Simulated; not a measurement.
## Single-point calculation of EuZnPd (part 1 of 2)

EuZnPd (disordered cell, 18 atoms in the cell), computed with DFT, PBE, plane waves, PAW, spin-polarised.

The structure derives from a Materials Project entry. Some settings of this run were made unusual or wrong on purpose. Figures and captions count atoms from 1; the log counts them from 0 in places.

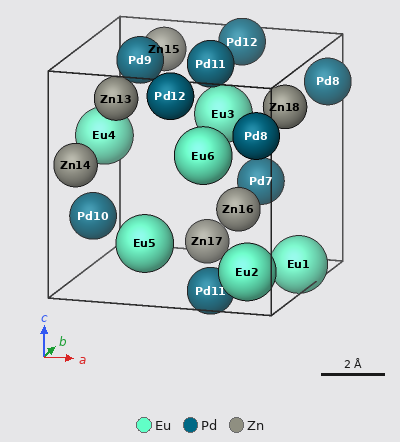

*The structure as given in the input (spheres-only view of the cell of the calculation, seen slightly off an axis; atoms are numbered from 1 in the order of the input). An atom can appear more than once, as a periodic image.*

### The input
```yaml
crystal:
  lattice:
    - [7.5244186307, 0.0, 0.0]
    - [0.0, 7.5244186307, 0.0]
    - [0.0, 0.0, 7.5244186307]
  atoms:
    - { symbol: Eu, position: [0.9038701782, 0.6823955344, 0.0540516327], spin: 7.32 }
    - { symbol: Eu, position: [0.851424233, 0.1274341242, 0.1502463769], spin: 7.26 }
    - { symbol: Eu, position: [0.5718296378, 0.6651887962, 0.6961034335], spin: 7.36 }
    - { symbol: Eu, position: [0.0337288795, 0.6776729552, 0.5567473083], spin: 7.45 }
    - { symbol: Eu, position: [0.3778997619, 0.1697057112, 0.2289160616], spin: 7.41 }
    - { symbol: Eu, position: [0.6381361673, 0.1756938264, 0.6347731043], spin: 7.33 }
    - { symbol: Pd, position: [0.684794548, 0.8359486419, 0.3672096345] }
    - { symbol: Pd, position: [0.9384994702, 0.9799760955, 0.791106069] }
    - { symbol: Pd, position: [0.2487865432, 0.507964008, 0.9463503549] }
    - { symbol: Pd, position: [0.0716946647, 0.401294587, 0.2712811549] }
    - { symbol: Pd, position: [0.6041654769, 0.3851422792, -0.013662191] }
    - { symbol: Pd, position: [0.5565597792, -0.027779811, 0.9389444853] }
    - { symbol: Zn, position: [0.2459377145, 0.1800939364, 0.8547847191] }
    - { symbol: Zn, position: [0.059676682, 0.1943463084, 0.5436071505] }
    - { symbol: Zn, position: [0.2457549482, 0.8521768851, 0.9113609423] }
    - { symbol: Zn, position: [0.6976583693, 0.4825579508, 0.329146514] }
    - { symbol: Zn, position: [0.4921975236, 0.6853707969, 0.1235477198] }
    - { symbol: Zn, position: [0.9467820993, 0.3575554214, 0.8291690471] }
basis:
  ecutwfc: 420
kpoints:
  mp_grid: { grid: [2, 3, 3] }
hamiltonian:
  xc: pbe
scf:
  occupations: { method: gaussian, width: 0.05 }
  lower_state_search: "off"
  max_iter: 50
output:
  forces: true
  eigenvalues: true
  stress: true
magnetization:
  spin_polarized: true
```

Machine: 8 threads of Intel Xeon (Granite Rapids), 32 GiB of memory available, shared host.

Launched with:
```bash
dft run input.yaml --threads 8 --pin off --max-ram 14336MiB --backend cpu --events-out ev --progress --plain --runs-dir out
```

### What the program printed
```
Engine: dft, x86_64-unknown-linux-gnu
Pseudopotentials: kind: paw
Pseudopotential: Eu, paw, valence charge 17, recommended cutoff 420 eV (normal), Eu.paw
Pseudopotential: Pd, paw, valence charge 18, recommended cutoff 420 eV (normal), Pd.paw
Pseudopotential: Zn, paw, valence charge 12, recommended cutoff 420 eV (normal), Zn.paw
Functional definition: PBE
  parameter kappa = 0.804
  parameter beta = 0.06672455060314922
  exchange = pbe_x(kappa = kappa, mu = beta*pi^2/3)
  correlation = pbe_c(beta = beta)
Crystal: 18 atoms, lattice volume = 426.009 Å³
Basis set: ecut = 420 eV, 8385 PW (Γ), exchange–correlation on 108×108×108 points (8 copies of the dense FFT grid, shifted against one another)
Bands: 196, of which v1, the nominal top of the filled ones, is band 141 counted from 1 (140 counted from 0)
Symmetry: 1 space group operations
Space group: P1 (ITA 1), of the structure as read, at distance tolerance 7.5e-5 Å
Magnetic group: BNS 1.1 (UNI 1), of the structure as read, at distance tolerance 7.5e-5 Å
k-points: 10 of 18 (time reversal used)
Non-local potential: Eu, projectors of the file, l = 0: 3, l = 1: 2, l = 2: 2, l = 3: 3
Non-local potential: Pd, projectors of the file, l = 0: 2, l = 1: 2, l = 2: 2, l = 3: 1
Non-local potential: Zn, projectors of the file, l = 0: 2, l = 1: 2, l = 2: 3, l = 3: 1
PAW form: soft (Blöchl's): semilocal exchange-correlation on the pseudo side does not see the compensation charge
PAW one-centre angular grid: Eu, 590 points (default); XC on 64 Gauss nodes
PAW one-centre angular grid: Pd, 590 points (default); XC on 64 Gauss nodes
PAW one-centre angular grid: Zn, 590 points (default); XC on 64 Gauss nodes
Initial density: superposition of atomic densities (chi_scale 0.1, normalization cell)
Starting moments: Σ|m| = 44.13 μB on 6 of 18 sites
Initial wavefunctions: pseudopotential atomic-orbital guess
Functional: x = pbe(κ = 0.804, μ = 0.2195149727645171), c = pbe(β = 0.06672455060314922)
SCF iter   1: F=—  HF=-114370.017728 eV  |F-HF|=—  |Δ(HF+E_count)|=         —  Δρ=2.55e-1 (↑2.55e-1 ↓1.57e-1)  dr2=3.96e2  dr2_m=1.24e2  M=44.057 μB ∫|m|=45.563 μB  β_m=1.00  ethr=3.10e-3  ⟨swp⟩=6.0  Hψ=13803  notcnv=0  defer=153
preconditioner: auto → Kerker (q_TF=auto, 2.547 Å⁻¹)  [metal: Δε(μ)=0.002 eV  Ē_g=8.016 eV  σ=0.050 eV  W_gap=0.02  n_scr=122 (ndim 8)  ℏωp=26.8 eV  f_vac=0.034  D(μ)=36.78/eV (n_scr^D=460)]
spin=Collinear: Kerker preconditioning applied to the charge; magnetization (m = ρ↑ − ρ↓) channel mixes plain (no charge-response kernel on spin).
SCF iter   2: F=—  HF=-114348.808379 eV  |F-HF|=—  |Δ(HF+E_count)|=    2.12e1  Δρ=3.69e-1 (↑3.69e-1 ↓7.18e-2)  dr2=9.07e2  dr2_m=1.00e2  M=32.062 μB ∫|m|=32.469 μB  β_m=0.30  ethr=3.10e-3  ⟨swp⟩=4.3  Hψ=10212  notcnv=0  defer=438
SCF iter   3: F=—  HF=-114408.451721 eV  |F-HF|=—  |Δ(HF+E_count)|=    5.96e1  Δρ=4.16e-1 (↑4.16e-1 ↓3.78e-1)  dr2=2.53e3  dr2_m=1.80e2  M=14.535 μB ∫|m|=15.347 μB  β_m=0.30  ethr=3.10e-3  ⟨swp⟩=4.0  Hψ=10955  notcnv=0  defer=566
SCF iter   4: F=—  HF=-114360.627250 eV  |F-HF|=—  |Δ(HF+E_count)|=    4.78e1  Δρ=4.02e-1 (↑3.45e-1 ↓4.02e-1)  dr2=1.74e3  dr2_m=2.28e2  M=21.783 μB ∫|m|=22.838 μB  β_m=0.30  ethr=3.10e-3  ⟨swp⟩=4.3  Hψ=9824  notcnv=0  defer=571
SCF iter   5: F=—  HF=-114354.200082 eV  |F-HF|=—  |Δ(HF+E_count)|=    6.43e0  Δρ=3.07e-1 (↑1.59e-1 ↓3.07e-1)  dr2=6.59e2  dr2_m=1.09e2  M=32.427 μB ∫|m|=33.096 μB  β_m=0.30  ethr=3.10e-3  ⟨swp⟩=4.9  Hψ=10070  notcnv=0  defer=596
SCF iter   6: F=—  HF=-114352.309941 eV  |F-HF|=—  |Δ(HF+E_count)|=    1.89e0  Δρ=1.53e-1 (↑1.53e-1 ↓1.49e-1)  dr2=6.78e1  dr2_m=7.81e1  M=40.527 μB ∫|m|=40.870 μB  β_m=1.00  ethr=3.10e-3  ⟨swp⟩=4.8  Hψ=8275  notcnv=0  defer=560
SCF iter   7: F=—  HF=-114341.345941 eV  |F-HF|=—  |Δ(HF+E_count)|=    1.10e1  Δρ=2.36e-1 (↑2.36e-1 ↓4.98e-2)  dr2=2.82e2  dr2_m=6.31e1  M=38.805 μB ∫|m|=39.206 μB  β_m=0.30  ethr=3.10e-3  ⟨swp⟩=3.5  Hψ=7667  notcnv=0  defer=516
SCF iter   8: F=—  HF=-114350.757932 eV  |F-HF|=—  |Δ(HF+E_count)|=    9.41e0  Δρ=8.26e-2 (↑8.26e-2 ↓4.40e-2)  dr2=1.18e1  dr2_m=1.47e1  M=43.223 μB ∫|m|=43.678 μB  β_m=1.00  ethr=3.10e-3  ⟨swp⟩=4.3  Hψ=10453  notcnv=0  defer=572
SCF iter   9: F=—  HF=-114351.033486 eV  |F-HF|=—  |Δ(HF+E_count)|=   2.76e-1  Δρ=3.23e-2 (↑3.23e-2 ↓4.50e-3)  dr2=5.36e0  dr2_m=1.03e0  M=42.785 μB ∫|m|=43.282 μB  β_m=0.30  ethr=3.10e-3  ⟨swp⟩=4.0  Hψ=8446  notcnv=0  defer=583
SCF iter  10: F=—  HF=-114354.966793 eV  |F-HF|=—  |Δ(HF+E_count)|=    3.93e0  Δρ=3.10e-2 (↑3.10e-2 ↓4.32e-3)  dr2=5.20e0  dr2_m=9.00e-1  M=42.640 μB ∫|m|=43.126 μB  β_m=0.30  ethr=1.90e-3  ⟨swp⟩=3.8  Hψ=7986  notcnv=0  defer=588
Mixer restart at iter 10: flushing history
spin-set hold released at iteration 10 (site moments contracting): the magnetisation degrees of freedom join the quasi-Newton model from the next iteration; the mixer history was flushed
SCF iter  11: F=—  HF=-114356.338796 eV  |F-HF|=—  |Δ(HF+E_count)|=    1.37e0  Δρ=3.85e-2 (↑3.85e-2 ↓3.45e-3)  dr2=6.90e0  dr2_m=1.53e0  M=41.797 μB ∫|m|=42.157 μB  β_m=0.31  ethr=1.84e-3  ⟨swp⟩=4.5  Hψ=8349  notcnv=0  defer=612
SCF iter  12: F=—  HF=-114357.299373 eV  |F-HF|=—  |Δ(HF+E_count)|=   9.61e-1  Δρ=2.99e-2 (↑2.99e-2 ↓3.19e-3)  dr2=4.80e0  dr2_m=8.53e-1  M=42.466 μB ∫|m|=42.899 μB  β_m=0.27  ethr=1.84e-3  ⟨swp⟩=4.9  Hψ=10312  notcnv=0  defer=605
SCF iter  13: F=—  HF=-114357.484493 eV  |F-HF|=—  |Δ(HF+E_count)|=   1.85e-1  Δρ=1.88e-2 (↑1.88e-2 ↓2.56e-3)  dr2=2.04e0  dr2_m=3.13e-1  M=42.657 μB ∫|m|=43.151 μB  β_m=0.40  ethr=1.70e-3  ⟨swp⟩=4.0  Hψ=7318  notcnv=0  defer=617
SCF iter  14: F=—  HF=-114358.250073 eV  |F-HF|=—  |Δ(HF+E_count)|=   7.66e-1  Δρ=1.49e-1 (↑1.49e-1 ↓3.67e-3)  dr2=1.16e2  dr2_m=2.18e1  M=40.151 μB ∫|m|=40.525 μB  β_m=0.19  ethr=7.22e-4  ⟨swp⟩=4.9  Hψ=8475  notcnv=0  defer=624  recentre
SCF iter  15: F=—  HF=-114357.608844 eV  |F-HF|=—  |Δ(HF+E_count)|=   6.41e-1  Δρ=1.91e-2 (↑1.91e-2 ↓1.89e-3)  dr2=1.84e0  dr2_m=3.75e-1  M=42.377 μB ∫|m|=42.806 μB  β_m=0.18  ethr=7.22e-4  ⟨swp⟩=3.9  Hψ=9703  notcnv=0  defer=608
SCF iter  16: F=—  HF=-114357.645575 eV  |F-HF|=—  |Δ(HF+E_count)|=   3.67e-2  Δρ=1.96e-2 (↑1.96e-2 ↓1.58e-3)  dr2=1.93e0  dr2_m=3.70e-1  M=42.340 μB ∫|m|=42.746 μB  β_m=0.27  ethr=6.51e-4  ⟨swp⟩=4.2  Hψ=6919  notcnv=0  defer=600
SCF iter  17: F=—  HF=-114357.611095 eV  |F-HF|=—  |Δ(HF+E_count)|=   3.45e-2  Δρ=1.65e-2 (↑1.65e-2 ↓1.35e-3)  dr2=1.44e0  dr2_m=2.77e-1  M=42.410 μB ∫|m|=42.857 μB  β_m=0.27  ethr=6.51e-4  ⟨swp⟩=3.5  Hψ=7328  notcnv=0  defer=615
SCF iter  18: F=—  HF=-114357.568937 eV  |F-HF|=—  |Δ(HF+E_count)|=   4.22e-2  Δρ=1.03e-2 (↑1.03e-2 ↓9.03e-4)  dr2=6.22e-1  dr2_m=1.00e-1  M=42.513 μB ∫|m|=43.000 μB  β_m=0.22  ethr=5.11e-4  ⟨swp⟩=5.2  Hψ=5575  notcnv=0  defer=604
SCF iter  19: F=—  HF=-114357.552842 eV  |F-HF|=—  |Δ(HF+E_count)|=   1.61e-2  Δρ=9.19e-3 (↑9.19e-3 ↓6.26e-4)  dr2=5.05e-1  dr2_m=8.12e-2  M=42.458 μB ∫|m|=42.937 μB  β_m=0.17  ethr=2.21e-4  ⟨swp⟩=3.6  Hψ=4581  notcnv=0  defer=617
SCF iter  20: F=—  HF=-114357.539975 eV  |F-HF|=—  |Δ(HF+E_count)|=   1.29e-2  Δρ=6.55e-3 (↑6.55e-3 ↓5.17e-4)  dr2=2.78e-1  dr2_m=4.08e-2  M=42.437 μB ∫|m|=42.911 μB  β_m=0.18  ethr=1.79e-4  ⟨swp⟩=4.4  Hψ=4369  notcnv=0  defer=591
SCF iter  21: F=—  HF=-114357.528056 eV  |F-HF|=—  |Δ(HF+E_count)|=   1.19e-2  Δρ=2.74e-3 (↑2.74e-3 ↓4.45e-4)  dr2=6.19e-2  dr2_m=7.03e-3  M=42.405 μB ∫|m|=42.870 μB  β_m=0.18  ethr=9.85e-5  ⟨swp⟩=4.4  Hψ=4693  notcnv=0  defer=611
SCF iter  22: F=—  HF=-114357.525445 eV  |F-HF|=—  |Δ(HF+E_count)|=   2.61e-3  Δρ=2.30e-3 (↑2.30e-3 ↓5.42e-4)  dr2=2.28e-2  dr2_m=5.75e-3  M=42.386 μB ∫|m|=42.849 μB  β_m=0.23  ethr=2.19e-5  ⟨swp⟩=5.0  Hψ=4903  notcnv=0  defer=604
SCF iter  23: F=—  HF=-114357.525748 eV  |F-HF|=—  |Δ(HF+E_count)|=   3.02e-4  Δρ=2.43e-3 (↑2.43e-3 ↓3.27e-4)  dr2=4.50e-2  dr2_m=5.54e-3  M=42.423 μB ∫|m|=42.899 μB  β_m=0.20  ethr=8.10e-6  ⟨swp⟩=4.3  Hψ=5881  notcnv=0  defer=586
SCF iter  24: F=—  HF=-114357.524051 eV  |F-HF|=—  |Δ(HF+E_count)|=   1.70e-3  Δρ=1.31e-3 (↑1.31e-3 ↓2.75e-4)  dr2=1.28e-2  dr2_m=1.80e-3  M=42.413 μB ∫|m|=42.886 μB  β_m=0.15  ethr=8.10e-6  ⟨swp⟩=4.2  Hψ=4642  notcnv=0  defer=582
SCF iter  25: F=—  HF=-114357.523671 eV  |F-HF|=—  |Δ(HF+E_count)|=   3.80e-4  Δρ=1.49e-3 (↑1.49e-3 ↓2.65e-4)  dr2=1.18e-2  dr2_m=2.37e-3  M=42.402 μB ∫|m|=42.873 μB  β_m=0.14  ethr=4.53e-6  ⟨swp⟩=2.6  Hψ=4382  notcnv=0  defer=578
SCF iter  26: F=—  HF=-114357.523461 eV  |F-HF|=—  |Δ(HF+E_count)|=   2.09e-4  Δρ=9.60e-4 (↑9.60e-4 ↓2.03e-4)  dr2=4.81e-3  dr2_m=9.68e-4  M=42.402 μB ∫|m|=42.874 μB  β_m=0.20  ethr=4.19e-6  ⟨swp⟩=3.0  Hψ=3974  notcnv=0  defer=557
SCF iter  27: F=—  HF=-114357.523439 eV  |F-HF|=—  |Δ(HF+E_count)|=   2.19e-5  Δρ=2.57e-4 (↑2.57e-4 ↓1.51e-4)  dr2=1.53e-3  dr2_m=6.12e-5  M=42.407 μB ∫|m|=42.880 μB  β_m=0.53  ethr=1.71e-6  ⟨swp⟩=3.1  Hψ=4053  notcnv=0  defer=555
SCF iter  28: F=—  HF=-114357.523945 eV  |F-HF|=—  |Δ(HF+E_count)|=   5.06e-4  Δρ=1.36e-3 (↑1.36e-3 ↓9.74e-5)  dr2=1.01e-2  dr2_m=1.82e-3  M=42.411 μB ∫|m|=42.886 μB  β_m=0.35  ethr=5.42e-7  ⟨swp⟩=4.0  Hψ=6633  notcnv=0  defer=574  recentre
SCF iter  29: F=—  HF=-114357.523560 eV  |F-HF|=—  |Δ(HF+E_count)|=   3.86e-4  Δρ=5.83e-4 (↑5.83e-4 ↓1.14e-4)  dr2=2.30e-3  dr2_m=3.16e-4  M=42.406 μB ∫|m|=42.878 μB  β_m=0.20  ethr=5.42e-7  ⟨swp⟩=3.2  Hψ=6151  notcnv=0  defer=562
SCF iter  30: F=—  HF=-114357.523562 eV  |F-HF|=—  |Δ(HF+E_count)|=   1.82e-6  Δρ=4.32e-4 (↑4.32e-4 ↓9.08e-5)  dr2=1.55e-3  dr2_m=1.93e-4  M=42.411 μB ∫|m|=42.885 μB  β_m=0.24  ethr=5.42e-7  ⟨swp⟩=2.4  Hψ=4083  notcnv=0  defer=547
SCF iter  31: F=—  HF=-114357.523572 eV  |F-HF|=—  |Δ(HF+E_count)|=   1.06e-5  Δρ=4.19e-4 (↑4.19e-4 ↓6.51e-5)  dr2=9.67e-4  dr2_m=1.87e-4  M=42.412 μB ∫|m|=42.886 μB  β_m=0.19  ethr=5.42e-7  ⟨swp⟩=3.0  Hψ=4252  notcnv=0  defer=550
SCF iter  32: F=—  HF=-114357.523541 eV  |F-HF|=—  |Δ(HF+E_count)|=   3.13e-5  Δρ=5.73e-5 (↑5.73e-5 ↓4.06e-5)  dr2=8.01e-5  dr2_m=3.45e-6  M=42.413 μB ∫|m|=42.888 μB  β_m=0.30  ethr=3.43e-7  ⟨swp⟩=2.2  Hψ=4159  notcnv=0  defer=545
SCF iter  33: F=—  HF=-114357.523035 eV  |F-HF|=—  |Δ(HF+E_count)|=   5.06e-4  Δρ=9.67e-5 (↑9.67e-5 ↓3.33e-5)  dr2=8.93e-5  dr2_m=9.57e-6  M=42.412 μB ∫|m|=42.887 μB  β_m=0.34  ethr=2.84e-8  ⟨swp⟩=1.8  Hψ=4233  notcnv=0  defer=543
SCF iter  34: F=—  HF=-114357.523044 eV  |F-HF|=—  |Δ(HF+E_count)|=   9.10e-6  Δρ=8.22e-5 (↑8.22e-5 ↓2.58e-5)  dr2=5.47e-5  dr2_m=5.63e-6  M=42.414 μB ∫|m|=42.890 μB  β_m=0.33  ethr=2.84e-8  ⟨swp⟩=2.2  Hψ=3990  notcnv=0  defer=540
SCF iter  35: F=—  HF=-114357.523045 eV  |F-HF|=—  |Δ(HF+E_count)|=   1.12e-6  Δρ=4.31e-5 (↑4.31e-5 ↓1.73e-5)  dr2=1.36e-5  dr2_m=1.91e-6  M=42.414 μB ∫|m|=42.889 μB  β_m=0.53  ethr=1.94e-8  ⟨swp⟩=2.1  Hψ=4199  notcnv=0  defer=539
SCF iter  36: F=—  HF=-114357.523051 eV  |F-HF|=—  |Δ(HF+E_count)|=   5.87e-6  Δρ=1.41e-4 (↑1.41e-4 ↓1.09e-5)  dr2=1.02e-4  dr2_m=1.93e-5  M=42.414 μB ∫|m|=42.889 μB  β_m=0.34  ethr=4.82e-9  ⟨swp⟩=2.0  Hψ=5832  notcnv=0  defer=538  recentre
SCF iter  37: F=—  HF=-114357.523048 eV  |F-HF|=—  |Δ(HF+E_count)|=   3.01e-6  Δρ=7.58e-5 (↑7.58e-5 ↓1.09e-5)  dr2=3.37e-5  dr2_m=5.52e-6  M=42.414 μB ∫|m|=42.889 μB  β_m=0.23  ethr=4.82e-9  ⟨swp⟩=2.0  Hψ=5197  notcnv=0  defer=538
SCF iter  38: F=—  HF=-114357.523047 eV  |F-HF|=—  |Δ(HF+E_count)|=   1.17e-6  Δρ=1.96e-5 (↑1.96e-5 ↓7.96e-6)  dr2=3.32e-6  dr2_m=3.87e-7  M=42.414 μB ∫|m|=42.889 μB  β_m=0.38  ethr=4.82e-9  ⟨swp⟩=1.6  Hψ=3833  notcnv=0  defer=538
SCF iter  39: F=—  HF=-114357.523047 eV  |F-HF|=—  |Δ(HF+E_count)|=   3.81e-7  Δρ=2.34e-5 (↑2.34e-5 ↓5.69e-6)  dr2=3.60e-6  dr2_m=5.53e-7  M=42.414 μB ∫|m|=42.889 μB  β_m=0.38  ethr=1.18e-9  ⟨swp⟩=2.0  Hψ=4806  notcnv=0  defer=538
SCF iter  40: F=—  HF=-114357.523047 eV  |F-HF|=—  |Δ(HF+E_count)|=   3.03e-8  Δρ=1.53e-5 (↑1.53e-5 ↓5.09e-6)  dr2=1.99e-6  dr2_m=2.24e-7  M=42.414 μB ∫|m|=42.889 μB  β_m=0.38  ethr=1.18e-9  ⟨swp⟩=1.7  Hψ=3737  notcnv=0  defer=538
SCF iter  41: F=—  HF=-114357.523048 eV  |F-HF|=—  |Δ(HF+E_count)|=   4.72e-7  Δρ=4.13e-5 (↑4.13e-5 ↓3.65e-6)  dr2=8.23e-6  dr2_m=1.72e-6  M=42.414 μB ∫|m|=42.889 μB  β_m=0.25  ethr=7.04e-10  ⟨swp⟩=2.1  Hψ=5171  notcnv=0  defer=539  recentre
SCF iter  42: F=—  HF=-114357.523048 eV  |F-HF|=—  |Δ(HF+E_count)|=   1.83e-7  Δρ=9.55e-6 (↑9.55e-6 ↓2.27e-6)  dr2=7.14e-7  dr2_m=8.37e-8  M=42.414 μB ∫|m|=42.889 μB  β_m=0.25  ethr=7.04e-10  ⟨swp⟩=1.9  Hψ=4126  notcnv=0  defer=538
SCF iter  43: F=—  HF=-114357.523048 eV  |F-HF|=—  |Δ(HF+E_count)|=   8.58e-8  Δρ=1.58e-5 (↑1.58e-5 ↓1.57e-6)  dr2=1.07e-6  dr2_m=2.65e-7  M=42.414 μB ∫|m|=42.889 μB  β_m=0.18  ethr=2.53e-10  ⟨swp⟩=2.1  Hψ=5128  notcnv=0  defer=538
SCF iter  44: F=—  HF=-114357.523048 eV  |F-HF|=—  |Δ(HF+E_count)|=   5.16e-8  Δρ=3.16e-6 (↑3.16e-6 ↓1.46e-6)  dr2=1.23e-7  dr2_m=8.01e-9  M=42.414 μB ∫|m|=42.889 μB  β_m=0.20  ethr=2.53e-10  ⟨swp⟩=1.6  Hψ=3872  notcnv=0  defer=538
SCF iter  45: F=-114357.523048 eV  HF=-114357.523048 eV  |F-HF|=2.98e-8  |Δ(HF+E_count)|=   3.75e-9  Δρ=2.21e-6 (↑2.21e-6 ↓1.16e-6)  dr2=7.15e-8  dr2_m=4.75e-9  M=42.414 μB ∫|m|=42.889 μB  ethr=3.55e-11  ⟨swp⟩=12.8  Hψ=19204  notcnv=0
SCF 1 converged in 45 iterations: F = -114357.523048 eV  dr2 = 7.15e-8
  greatest PAW one-centre occupation: 1.001 electrons in one spin orbital (limit 2), on the Eu atom at site 2 (counted from 0), in its partial waves of l = 0
```

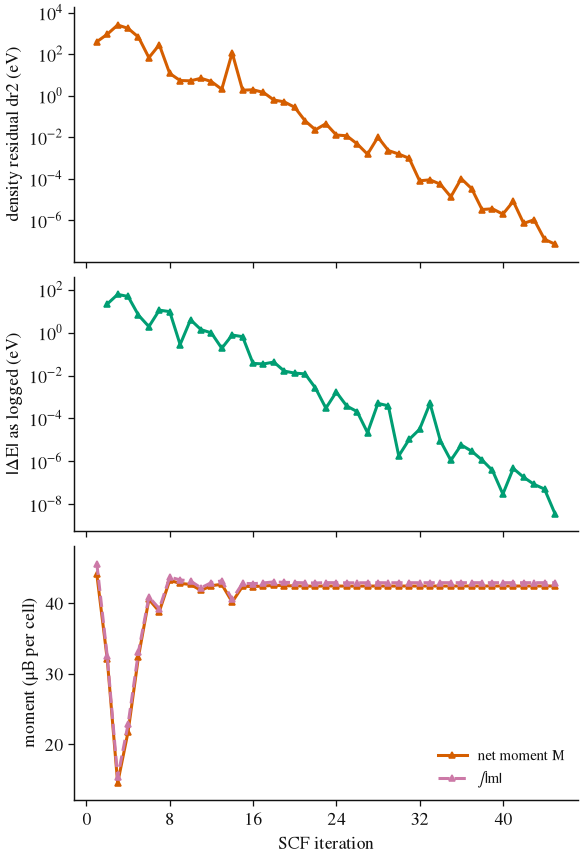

*Convergence of the self-consistent field: density residual dr2, size of the energy change and magnetic moment against the SCF iteration.*

The residual falls unevenly and jumps up by a factor of two or more 7 times on the way down. The net moment goes from 44.1 to 42.4 μB per cell, with excursions between 14.5 and 44.1 on the way.

Time and hardware: the run behind this (18 atoms in its input) took 61 s of wall time on 8 threads of Intel Xeon 6975P-C (Granite Rapids). The machine was shared, so the time is rough. The program was a development build.
